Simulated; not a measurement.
## Single-point calculation of CH₄FSn (charge +1)

System: CH₄FSn, charge +1.
Method: RKS wB97M-V/def2-TZVPP.

The geometry comes from this level: PBE0-D4/def2-TZVP.

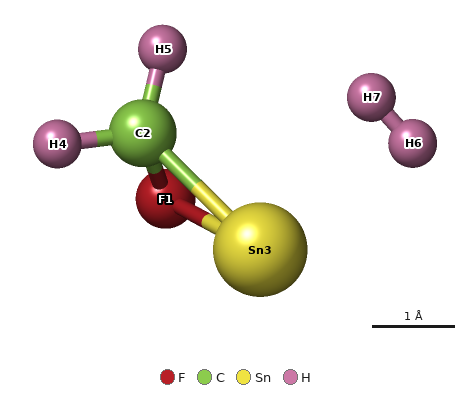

Fig. 1: The input geometry (ball-and-stick view, seen at a tilt; atoms are numbered from 1 in the order of the input). Sticks mark near contacts. Bond lengths as drawn: C–F 1.45 Å, C–H 1.09 Å, C–Sn 2.17 Å, F–Sn 2.33 Å and H–H 0.76 Å.

## Input
```yaml
crystal:
  periodic: [false, false, false]
  atoms:
    - {symbol: F, position_ang: [-1.258366, 0.007611, -1.478401]}
    - {symbol: C, position_ang: [-0.619250, -0.863708, -0.510082]}
    - {symbol: Sn, position_ang: [0.664041, 0.884999, -0.493724]}
    - {symbol: H, position_ang: [-0.283935, -1.756873, -1.034597]}
    - {symbol: H, position_ang: [-1.338506, -1.088023, 0.273639]}
    - {symbol: H, position_ang: [-0.931220, 2.096326, 0.990212]}
    - {symbol: H, position_ang: [-1.165981, 1.392136, 1.155418]}
basis:
  gaussian: {orbitals: def2-TZVPP}
total_charge: 1
hamiltonian: {xc: {name: wB97M-V}}
```

Machine: 2 threads of Arm Neoverse V1, 95 GiB of memory available, shared host.

Launch command:
```bash
dft run in.yaml --threads 2 --pin off --events-out ev --progress --plain --max-ram 4352MiB
```

## What the program printed
```
Functional definition: wB97M-V
  name "wB97M-V"
  cite "Mardirossian & Head-Gordon, J. Chem. Phys. 144, 214110 (2016) doi:10.1063/1.4952647"
  cite "Becke, J. Chem. Phys. 107, 8554 (1997) doi:10.1063/1.475007"
  cite "Vydrov & Van Voorhis, J. Chem. Phys. 133, 244103 (2010) doi:10.1063/1.3521275"
  # Of w^i u^j: cxij and so on, Table III.
  parameter omega = 0.3/bohr
  parameter cx = 0.15
  parameter cx01 = 1.007
  parameter cx10 = 0.259
  parameter css00 = 0.443
  parameter css04 = -1.437
  parameter css10 = -4.535
  parameter css20 = -3.390
  parameter css43 = 4.278
  parameter cos00 = 1.000
  parameter cos10 = 1.358
  parameter cos20 = 2.924
  parameter cos21 = -8.812
  parameter cos60 = -1.390
  parameter cos61 = 9.142
  parameter b = 6.0
  parameter c = 0.01
  gx(w, u) = 1 - cx + cx01*u + cx10*w
  gss(w, u) = css00 + css04*u^4 + css10*w + css20*w^2 + css43*w^4*u^3
  gos(w, u) = cos00 + cos10*w + (cos20 + cos21*u)*w^2 + (cos60 + cos61*u)*w^6
  exchange = spin_sum(e_x_unif_sr(omega)*gx(b97_w, b97_u_x)) + cx*exact_x_sr(omega) + exact_x_lr(omega)
  correlation = spin_sum(e_c_pw_mod_same_spin*gss(b97_w, b97_u_same))
      + integral(e_c_pw_mod_opposite_spin*gos(b97_w_opposite, b97_u_opposite)) + vv10(b, c)
1004 factors; their error is unknown
234 factors; integrals over basis functions are off by at most 1.9e-5 eV
mean field evaluation 1: about -9630.2929 eV, gradient 7.3e1 eV
mean field evaluation 2: about -9617.2368 eV, gradient 1.2e2 eV
mean field evaluation 4: about -9640.4069 eV, gradient 7.5e0 eV
mean field evaluation 8: about -9640.5281 eV, gradient 1.3e-1 eV
mean field evaluation 16: about -9640.5733 eV, gradient 5.0e-4 eV
mean field -9640.57331620 eV, -354.2845347552 hartree, gradient 7.7e-5 eV, S^2 0.000000; 0 other end points of the search recorded, 0 dependent functions left out
reference -9640.57336116 eV, -354.2845364072 hartree; 20, 20 occupied and 148, 148 virtual orbitals, 1004 factors
Total energy: -9640.57336116 eV, -354.2845364072 hartree
```

## Key numbers

```json
{"quantity": "outcome", "value": "converged"}
{"quantity": "total energy", "value": "−9640.5734 eV"}
{"quantity": "SCF solution under orbital rotations", "value": "stable"}
{"quantity": "wall time", "value": "9 s (CPU time 17 s)"}
{"quantity": "peak memory", "value": "0.43 GiB"}
```
